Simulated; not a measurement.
# The vacancy V_Be (site 2) in BeH2 (Ibam) at charge −2

One charge state (−2) of a vacancy in BeH2 (Ibam), run in a cell of 72 host atoms with 1 Be taken out.

Main program and level: unnamed code; plane-wave PAW DFT, PBEsol; relaxation and single points of a defect supercell at fixed charge in a uniform background.

### Step 1. The starting structure

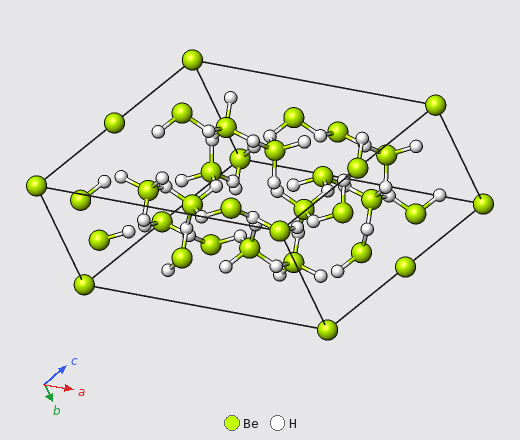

The starting structure, seen from a free direction (beryllium green, hydrogen white). Bonds to atoms that aren't drawn are left out. Some periodic images of atoms are drawn too.

The cell holds 71 atoms: 23 Be and 48 H. Cell: a = 11.555 Å, b = 8.530 Å, c = 9.625 Å, α = 78.8°, β = 46.4°, γ = 54.8°. It derives from BeH2 (space group Ibam). Nearest the centre at fractional (0.125, 0.625, 0.875): H27 at 1.44 Å, H32 at 1.44 Å, H64 at 1.44 Å, H36 at 1.44 Å, Be19 at 2.44 Å, Be9 at 2.44 Å, Be12 at 2.44 Å, Be20 at 2.44 Å. The cell carries charge −2.

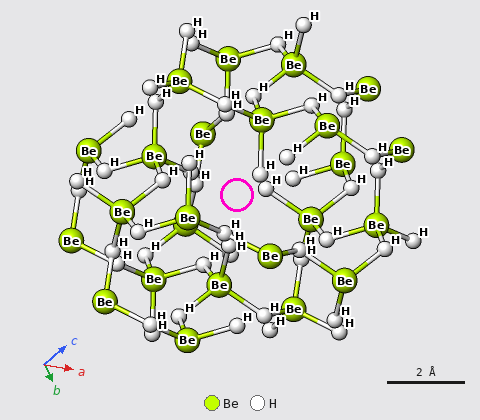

The atoms within 5 Å of the centre. A ring marks the centre wherever it is empty.

Screening for the image-charge correction: ε∞ = (3.63, 3.74, 3.59), ε0 = (4.37, 5.16, 5.26), from a response run on this crystal (DFPT, PBEsol) at that run's own cell.

The cell's shortest repeat is 8.0 Å.

### Step 2. Relaxing the atoms, PBEsol

Random displacements of about 0.05 Å break the site symmetry at the start, so that the relaxation can reach a distorted minimum if there is one. Forces are taken at one point at (¼, ¼, ¼). The cell holds 2 electrons more than the neutral one, with a uniform background that keeps it neutral on the whole.

The input, qm2.relax/input.yaml:

```yaml
crystal:
  lattice:
    - [0.0, 8.75735955, 7.53777216]
    - [3.99332615, 0.0, 7.53777216]
    - [3.99332615, 8.75735955, 0.0]
  atoms:
    - { symbol: Be, position: [0.125, 0.625, 0.375] }
    - { symbol: Be, position: [0.375, 0.875, 0.625] }
    - { symbol: Be, position: [0.625, 0.125, 0.875] }
    - { symbol: Be, position: [0.875, 0.375, 0.125] }
    - { symbol: Be, position: [0.375, 0.875, 0.125] }
    - { symbol: Be, position: [0.625, 0.125, 0.375] }
    - { symbol: Be, position: [0.875, 0.375, 0.625] }
    - { symbol: Be, position: [0.02468412, 0.47531588, 0.64340939] }
    - { symbol: Be, position: [0.27468412, 0.72531588, 0.89340939] }
    - { symbol: Be, position: [0.52468412, 0.97531588, 0.14340939] }
    - { symbol: Be, position: [0.77468412, 0.22531588, 0.39340939] }
    - { symbol: Be, position: [0.14340939, 0.35659061, 0.02468412] }
    - { symbol: Be, position: [0.39340939, 0.60659061, 0.27468412] }
    - { symbol: Be, position: [0.64340939, 0.85659061, 0.52468412] }
    - { symbol: Be, position: [0.89340939, 0.10659061, 0.77468412] }
    - { symbol: Be, position: [0.10659061, 0.89340939, 0.22531588] }
    - { symbol: Be, position: [0.35659061, 0.14340939, 0.47531588] }
    - { symbol: Be, position: [0.60659061, 0.39340939, 0.72531588] }
    - { symbol: Be, position: [0.85659061, 0.64340939, 0.97531588] }
    - { symbol: Be, position: [0.22531588, 0.77468412, 0.60659061] }
    - { symbol: Be, position: [0.47531588, 0.02468412, 0.85659061] }
    - { symbol: Be, position: [0.72531588, 0.27468412, 0.10659061] }
    - { symbol: Be, position: [0.97531588, 0.52468412, 0.35659061] }
    - { symbol: H, position: [0.16190418, 0.99209117, 0.24854513] }
    - { symbol: H, position: [0.41190418, 0.24209117, 0.49854513] }
    - { symbol: H, position: [0.66190418, 0.49209117, 0.74854513] }
    - { symbol: H, position: [0.91190418, 0.74209117, 0.99854513] }
    - { symbol: H, position: [0.00790883, 0.83809582, 0.40254049] }
    - { symbol: H, position: [0.25790883, 0.08809582, 0.65254049] }
    - { symbol: H, position: [0.50790883, 0.33809582, 0.90254049] }
    - { symbol: H, position: [0.75790883, 0.58809582, 0.15254049] }
    - { symbol: H, position: [0.24854513, 0.59745951, 0.66190418] }
    - { symbol: H, position: [0.49854513, 0.84745951, 0.91190418] }
    - { symbol: H, position: [0.74854513, 0.09745951, 0.16190418] }
    - { symbol: H, position: [0.99854513, 0.34745951, 0.41190418] }
    - { symbol: H, position: [0.09745951, 0.74854513, 0.99209117] }
    - { symbol: H, position: [0.34745951, 0.99854513, 0.24209117] }
    - { symbol: H, position: [0.59745951, 0.24854513, 0.49209117] }
    - { symbol: H, position: [0.84745951, 0.49854513, 0.74209117] }
    - { symbol: H, position: [0.21958051, 0.78041949, 0.46069034] }
    - { symbol: H, position: [0.46958051, 0.03041949, 0.71069034] }
    - { symbol: H, position: [0.71958051, 0.28041949, 0.96069034] }
    - { symbol: H, position: [0.96958051, 0.53041949, 0.21069034] }
    - { symbol: H, position: [0.21069034, 0.28930966, 0.46958051] }
    - { symbol: H, position: [0.46069034, 0.53930966, 0.71958051] }
    - { symbol: H, position: [0.71069034, 0.78930966, 0.96958051] }
    - { symbol: H, position: [0.96069034, 0.03930966, 0.21958051] }
    - { symbol: H, position: [0.03041949, 0.46958051, 0.78930966] }
    - { symbol: H, position: [0.28041949, 0.71958051, 0.03930966] }
    - { symbol: H, position: [0.53041949, 0.96958051, 0.28930966] }
    - { symbol: H, position: [0.78041949, 0.21958051, 0.53930966] }
    - { symbol: H, position: [0.03930966, 0.96069034, 0.78041949] }
    - { symbol: H, position: [0.28930966, 0.21069034, 0.03041949] }
    - { symbol: H, position: [0.53930966, 0.46069034, 0.28041949] }
    - { symbol: H, position: [0.78930966, 0.71069034, 0.53041949] }
    - { symbol: H, position: [0.15254049, 0.50145487, 0.25790883] }
    - { symbol: H, position: [0.40254049, 0.75145487, 0.50790883] }
    - { symbol: H, position: [0.65254049, 0.00145487, 0.75790883] }
    - { symbol: H, position: [0.90254049, 0.25145487, 0.00790883] }
    - { symbol: H, position: [0.00145487, 0.65254049, 0.58809582] }
    - { symbol: H, position: [0.25145487, 0.90254049, 0.83809582] }
    - { symbol: H, position: [0.50145487, 0.15254049, 0.08809582] }
    - { symbol: H, position: [0.75145487, 0.40254049, 0.33809582] }
    - { symbol: H, position: [0.24209117, 0.41190418, 0.84745951] }
    - { symbol: H, position: [0.49209117, 0.66190418, 0.09745951] }
    - { symbol: H, position: [0.74209117, 0.91190418, 0.34745951] }
    - { symbol: H, position: [0.99209117, 0.16190418, 0.59745951] }
    - { symbol: H, position: [0.08809582, 0.25790883, 0.00145487] }
    - { symbol: H, position: [0.33809582, 0.50790883, 0.25145487] }
    - { symbol: H, position: [0.58809582, 0.75790883, 0.50145487] }
    - { symbol: H, position: [0.83809582, 0.00790883, 0.75145487] }
  host:
    repeats: [1, 1, 1]
    atoms:
      - { symbol: Be, position: [0.125, 0.625, 0.375] }
      - { symbol: Be, position: [0.375, 0.875, 0.625] }
      # ... 70 more atoms of the perfect host
total_charge: -2
basis:
  ecutwfc: 420
  xc_grid: 2
hamiltonian:
  xc: pbesol
kpoints:
  mp_grid: { grid: [1, 1, 1], shift: [0.25, 0.25, 0.25] }
scf:
  occupations: { method: fixed }
  max_iter: 100
output:
  forces: true
  charged_corrections:
    epsilon: [3.63, 3.74, 3.59]
    static_epsilon: [4.37, 5.16, 5.26]
    defect_position: [0.125, 0.625, 0.875]
relax:
  f_tol: 0.02
  max_steps: 80
  random_displacement: { amplitude: 0.05, seed: 6061 }
checkpoint:
  write: "../qm2.relax.run"
  compress: false
  write_wavefunctions: true
  write_every: 100000
```

On the command line:

```console
dft run input.yaml --threads 4 --pin off --max-ram 7536MiB --backend cpu --events-out ev --progress --plain --runs-dir out
```

Numbers of over 12 decimals in the logs are rounded to 6 here.

What it wrote:

```text
[... repeated set-up lines and file paths are left out, and long positions are rounded to six places ...]
Engine: dft, aarch64-unknown-linux-gnu
Pseudopotentials: kind: paw
Pseudopotential: Be, paw, valence charge 2, recommended cutoff 420 eV (normal), Be.paw
Pseudopotential: H, paw, valence charge 1, recommended cutoff 420 eV (normal), H.paw
Functional definition: PBEsol
  exchange = pbesol_x
  correlation = pbesol_c
Crystal: 71 atoms, lattice volume = 527.207 Å³
Basis set: ecut = 420 eV, 10305 PW (Γ), exchange–correlation on 160×120×144 points (8 copies of the dense FFT grid, shifted against one another)
Bands: 119, of which v1, the nominal top of the filled ones, is band 48 counted from 1 (47 counted from 0)
Symmetry: 1 space group operations
k-points: 1
Non-local potential: Be, projectors of the file, l = 0: 2, l = 1: 2, l = 2: 1
Non-local potential: H, projectors of the file, l = 0: 2, l = 1: 1
PAW form: soft (Blöchl's): semilocal exchange-correlation on the pseudo side does not see the compensation charge
PAW frozen core: Be, regenerated for the run's functional, and the local potential with it (the file was generated under x = pbe(κ = 0.804, μ = 0.219515), c = pbe(β = 0.066725))
PAW one-centre angular grid: Be, 110 points (default); XC on 64 Gauss nodes
PAW one-centre angular grid: H, 110 points (default); XC on 64 Gauss nodes
Initial density: superposition of atomic densities (neutral atoms scaled as one to the charged cell's electrons: chi_scale 0, normalization atom), corrected by the library's trained network
Initial wavefunctions: pseudopotential atomic-orbital guess
Functional: x = pbesol(κ = 0.804, μ = 0.123457), c = pbesol(β = 0.046)
SCF iter   1: F=—  HF=-2824.486229 eV  |F-HF|=—  |Δ(HF+E_count)|=         —  Δρ=1.53e-2  dr2=2.54e0  ethr=1.77e-3  ⟨swp⟩=6.0  Hψ=479  notcnv=0  defer=69
preconditioner: auto → Resta (q_TF=auto, 2.054 Å⁻¹)  ε∞=2.7  [insulator: Δε(μ)=4.349 eV  Ē_g=12.069 eV  n_scr=78 (ndim 8)  ℏωp=15.8 eV  f_vac=0.000  ε∞_Penn≈2.7]
SCF iter   2: F=—  HF=-2823.717241 eV  |F-HF|=—  |Δ(HF+E_count)|=   7.69e-1  Δρ=6.88e-3  dr2=4.42e-1  ethr=1.77e-3  ⟨swp⟩=2.0  Hψ=135  notcnv=0  defer=66
SCF iter   3: F=—  HF=-2823.574587 eV  |F-HF|=—  |Δ(HF+E_count)|=   1.43e-1  Δρ=1.82e-3  dr2=1.67e-2  ethr=4.60e-4  ⟨swp⟩=2.0  Hψ=133  notcnv=0  defer=69
SCF iter   4: F=—  HF=-2823.576461 eV  |F-HF|=—  |Δ(HF+E_count)|=   1.87e-3  Δρ=2.28e-4  dr2=3.51e-4  ethr=1.73e-5  ⟨swp⟩=3.0  Hψ=103  notcnv=0  defer=69
SCF iter   5: F=—  HF=-2823.576687 eV  |F-HF|=—  |Δ(HF+E_count)|=   2.27e-4  Δρ=5.70e-5  dr2=2.10e-5  ethr=3.66e-7  ⟨swp⟩=3.0  Hψ=101  notcnv=0  defer=69
SCF iter   6: F=-2823.576706 eV  HF=-2823.576705 eV  |F-HF|=4.96e-7  |Δ(HF+E_count)|=   1.81e-5  Δρ=9.60e-6  dr2=6.85e-7  ethr=1.04e-8  ⟨swp⟩=4.0  Hψ=223  notcnv=0
SCF 1 converged in 6 iterations: F = -2823.576706 eV  dr2 = 6.85e-7
  greatest PAW one-centre occupation: 0.390 electrons in one spin orbital (limit 2), on the Be atom at site 8 (counted from 0), in its partial waves of l = 0
relax step   1: F+E_penalty+E_count = -2823.57670599 eV  Δ(F+E_penalty+E_count) = +0.000e0 eV  max|allowed force component| = 1.808e0 eV/Å  Δτ_max = 0.0000 Å  (6 SCF iters, dr2 threshold 1.00e-5 eV, accepted)
[... the SCF cycles and remarks between the steps are left out from here to the last step ...]
relax step   2: F+E_penalty+E_count = -2824.72067579 eV  Δ(F+E_penalty+E_count) = -1.144e0 eV  max|allowed force component| = 6.699e-1 eV/Å  Δτ_max = 0.1930 Å  (5 SCF iters, dr2 threshold 1.00e-4 eV, accepted)
relax step   3: F+E_penalty+E_count = -2824.99872127 eV  Δ(F+E_penalty+E_count) = -2.780e-1 eV  max|allowed force component| = 1.723e-1 eV/Å  Δτ_max = 0.2000 Å  (5 SCF iters, dr2 threshold 2.80e-5 eV, accepted)
relax step   4: F+E_penalty+E_count = -2825.03503676 eV  Δ(F+E_penalty+E_count) = -3.632e-2 eV  max|allowed force component| = 8.323e-2 eV/Å  Δτ_max = 0.2000 Å  (5 SCF iters, dr2 threshold 1.96e-6 eV, accepted)
relax step   5: F+E_penalty+E_count = -2825.01236683 eV  Δ(F+E_penalty+E_count) = +2.267e-2 eV  max|allowed force component| = 3.240e-1 eV/Å  Δτ_max = 0.1688 Å  (6 SCF iters, dr2 threshold 4.58e-7 eV, rejected (line search))
relax step   6: F+E_penalty+E_count = -2825.04811418 eV  Δ(F+E_penalty+E_count) = -1.308e-2 eV  max|allowed force component| = 3.679e-2 eV/Å  Δτ_max = 0.0834 Å  (6 SCF iters, accepted)
relax step   7: F+E_penalty+E_count = -2825.05586638 eV  Δ(F+E_penalty+E_count) = -7.752e-3 eV  max|allowed force component| = 7.599e-2 eV/Å  Δτ_max = 0.1000 Å  (6 SCF iters, accepted)
relax step   8: F+E_penalty+E_count = -2825.06614157 eV  Δ(F+E_penalty+E_count) = -1.028e-2 eV  max|allowed force component| = 9.552e-2 eV/Å  Δτ_max = 0.0817 Å  (5 SCF iters, dr2 threshold 1.13e-6 eV, accepted)
relax step   9: F+E_penalty+E_count = -2825.07952147 eV  Δ(F+E_penalty+E_count) = -1.338e-2 eV  max|allowed force component| = 1.027e-1 eV/Å  Δτ_max = 0.0648 Å  (4 SCF iters, dr2 threshold 9.12e-6 eV, accepted)
relax step  10: F+E_penalty+E_count = -2825.09286887 eV  Δ(F+E_penalty+E_count) = -1.335e-2 eV  max|allowed force component| = 9.748e-2 eV/Å  Δτ_max = 0.0545 Å  (4 SCF iters, dr2 threshold 1.06e-5 eV, accepted)
relax step  11: F+E_penalty+E_count = -2825.09437567 eV  Δ(F+E_penalty+E_count) = -1.507e-3 eV  max|allowed force component| = 2.688e-1 eV/Å  Δτ_max = 0.1981 Å  (5 SCF iters, dr2 threshold 8.56e-6 eV, accepted)
relax step  12: F+E_penalty+E_count = -2825.14198427 eV  Δ(F+E_penalty+E_count) = -4.761e-2 eV  max|allowed force component| = 6.037e-2 eV/Å  Δτ_max = 0.2000 Å  (5 SCF iters, dr2 threshold 6.51e-5 eV, accepted)
relax step  13: F+E_penalty+E_count = -2825.17087383 eV  Δ(F+E_penalty+E_count) = -2.889e-2 eV  max|allowed force component| = 8.821e-2 eV/Å  Δτ_max = 0.2000 Å  (6 SCF iters, accepted)
relax step  14: F+E_penalty+E_count = -2825.14353218 eV  Δ(F+E_penalty+E_count) = +2.734e-2 eV  max|allowed force component| = 2.758e-1 eV/Å  Δτ_max = 0.1950 Å  (6 SCF iters, dr2 threshold 4.86e-7 eV, rejected (line search))
relax step  15: F+E_penalty+E_count = -2825.18322209 eV  Δ(F+E_penalty+E_count) = -1.235e-2 eV  max|allowed force component| = 3.925e-2 eV/Å  Δτ_max = 0.0788 Å  (6 SCF iters, accepted)
relax step  16: F+E_penalty+E_count = -2825.18445829 eV  Δ(F+E_penalty+E_count) = -1.236e-3 eV  max|allowed force component| = 2.638e-2 eV/Å  Δτ_max = 0.0402 Å  (5 SCF iters, accepted)
SCF iter   1: F=—  HF=-2825.186606 eV  |F-HF|=—  |Δ(HF+E_count)|=         —  Δρ=1.09e-3  dr2=4.59e-3  ethr=4.18e-5  ⟨swp⟩=5.0  Hψ=216  notcnv=0  defer=69
SCF iter   2: F=—  HF=-2825.185670 eV  |F-HF|=—  |Δ(HF+E_count)|=   9.37e-4  Δρ=5.39e-4  dr2=1.01e-3  ethr=4.78e-6  ⟨swp⟩=1.0  Hψ=127  notcnv=0  defer=68
SCF iter   3: F=—  HF=-2825.185434 eV  |F-HF|=—  |Δ(HF+E_count)|=   2.36e-4  Δρ=3.66e-5  dr2=5.67e-6  ethr=1.06e-6  ⟨swp⟩=3.0  Hψ=105  notcnv=0  defer=62
SCF iter   4: F=—  HF=-2825.185459 eV  |F-HF|=—  |Δ(HF+E_count)|=   2.52e-5  Δρ=6.76e-6  dr2=3.36e-7  ethr=5.90e-9  ⟨swp⟩=2.0  Hψ=101  notcnv=0  defer=62
SCF iter   5: F=-2825.185459 eV  HF=-2825.185459 eV  |F-HF|=1.01e-8  |Δ(HF+E_count)|=   1.58e-7  Δρ=1.39e-6  dr2=1.48e-8  ethr=1.04e-10  ⟨swp⟩=3.0  Hψ=219  notcnv=0
SCF 17 converged in 5 iterations: F = -2825.185459 eV  dr2 = 1.48e-8
relax step  17: F+E_penalty+E_count = -2825.18545914 eV  Δ(F+E_penalty+E_count) = -1.001e-3 eV  max|allowed force component| = 1.736e-2 eV/Å  Δτ_max = 0.0160 Å  (5 SCF iters, accepted)
NSCF: frozen V_eff on 1 k-points
the band table was solved once a step of the walk had ended and its energy, with any forces and stress, was formed, with the checks that follow a solve (783 applications of the Hamiltonian). They found nothing against the state; [...]
SCF converged after 5 iterations
Free energy (F): -2825.185459 eV
Harris-Foulkes:  -2825.185459 eV  (|F-HF|=1.01e-8)
Internal energy: -2825.185459 eV  (E = F + TS)
E sigma→0 (E₀):  -2825.185459 eV
Fermi energy:    0.202997 eV
--- Per-component energies (eV) ---
  E_band       = -343.602545
  E_kinetic    = 1137.428114
  E_local      = -1068.614725  (includes V_loc(G=0)·N_el)
  E_nonlocal   = 182.803515
  E_hartree    = 252.579247
  E_xc         = -879.934439
  E_vxc        = -1036.635545  (∫ρ·V_xc dr)
  E_paw        = -1341.884349  (= ΣΔE_a)
  E_vpaw       = -63.680566  (= ΣTr[D̂ρ^β])
  E_aug_tail   = -0.061836  (compensation charges beyond the density's cutoff)
  E_ewald      = -1107.720205
  E_core_change = 0.219221  (= ΣΔE_core)
  E_smearing   = -0.000000  (= −TS)
  E_closure    = 0.000000  (closes the sum)
  E_deformation_potential = -17.655846  (in the stress; not in F)
  Σ components = -2825.185459   (vs F -2825.185459, Δ=0.00e0)
--- Forces (eV/Å), atoms counted from 1 ---
  atom   1  Be     0.00545422    -0.00155134     0.00255799
  atom   2  Be     0.00120439    -0.00347670    -0.00190881
  [... 6 atoms left out ...]
  atom   9  Be     0.00330932    -0.00552913    -0.00355196
  [... 2 atoms left out ...]
  atom  12  Be     0.00354372     0.00403326    -0.00723031
  [... 6 atoms left out ...]
  atom  19  Be    -0.00153966     0.00066355    -0.00264152
  atom  20  Be     0.00046007    -0.00581090     0.00253492
  [... 6 atoms left out ...]
  atom  27  H     -0.00456546    -0.00072259    -0.00050790
  [... 4 atoms left out ...]
  atom  32  H     -0.00112651     0.00784249    -0.00928959
  [... 3 atoms left out ...]
  atom  36  H     -0.00251234    -0.01736383     0.00117850
  [... 6 atoms left out ...]
  atom  43  H     -0.00560873    -0.00367996    -0.00163966
  [... 1 atom left out ...]
  atom  45  H      0.00569525    -0.00572329     0.00135456
  [... 18 atoms left out ...]
  atom  64  H     -0.00176543    -0.00175360    -0.00020298
  [... 7 atoms left out ...]
  max |Σ_I F_I| component: 3.26e-5 eV/Å
--- Charged-cell corrections in eV (Makov–Payne, q = -2.000 e, ε = [4.370, 5.160, 5.260]) ---
  F (periodic)     = -2825.185459  (uncorrected; the corrections below are reported, never added to it)
  E_corr1          = +2.077756  (monopole, q²α_M/2ε̄L, of the cell on which ε is isotropic)
  F Makov-Payne    = -2823.107703  (F + E_corr1; no measured alignment; for a localised charge, not one spread in a band: unchecked)
  no potential alignment in this run, which stands beside a crystal: run the host's input off dft write-host-input, and read the two finished runs by dft place-levels (neither reads a slab, a wire or a sheet, whose cell leaves a vacuum)
--- Band table (eV) ---
  k-point 0: bands = ["-8.2687", "-7.2217", "-7.0152", "-6.9108", [... 111 left out ...] "12.1220", "12.3966", "12.4594", "12.5008"]
--- Relaxed structure (17 steps of the walk, 15 accepted, 0 SCFs on fresh bases) ---
  F+E_penalty+E_count = -2825.18545914 eV   max|allowed force component| = 1.736e-2 eV/Å
  atoms:
    - { symbol: Be, position: [0.121429, 0.626055, 0.370042] }
    - { symbol: Be, position: [0.373921, 0.879156, 0.610990] }
    [... 6 atoms left out ...]
    - { symbol: Be, position: [0.292985, 0.729859, 0.887249] }
    [... 2 atoms left out ...]
    - { symbol: Be, position: [0.137541, 0.341437, 0.042175] }
    [... 6 atoms left out ...]
    - { symbol: Be, position: [0.845280, 0.655077, 0.985072] }
    - { symbol: Be, position: [0.234670, 0.765906, 0.596654] }
    [... 6 atoms left out ...]
    - { symbol: H, position: [0.899027, 0.730862, 1.026375] }
    [... 4 atoms left out ...]
    - { symbol: H, position: [0.272539, 0.599496, 0.657386] }
    [... 3 atoms left out ...]
    - { symbol: H, position: [0.115764, 0.758166, 1.067967] }
    [... 6 atoms left out ...]
    - { symbol: H, position: [0.975663, 0.531259, 0.206566] }
    [... 1 atom left out ...]
    - { symbol: H, position: [0.458791, 0.538036, 0.723602] }
    [... 18 atoms left out ...]
    - { symbol: H, position: [0.317739, 0.309305, 0.863746] }
    [... 7 atoms left out ...]
```

Elapsed: 38 s, on 4 threads of Arm Neoverse V1, shared host; peak memory 0.75 GiB.

(Part 1 of 2 ends here.)

[Logs are printed without paths, hosts, clocks, repeated set-up lines and the standing remarks that a program may print on its own settings, such as how far it seeks lower states.]

[Hosts, paths, dates, database ids (printed as entryN), source tags and the programs' standing remarks are cut or masked in the printed files.]

[A defect's name tells the site on which it was built; relaxed atoms can leave that site.]

[For some hosts the program warned that the k-mesh of the response run may be too coarse for force constants and the static dielectric constant; such warnings are not shown here.]
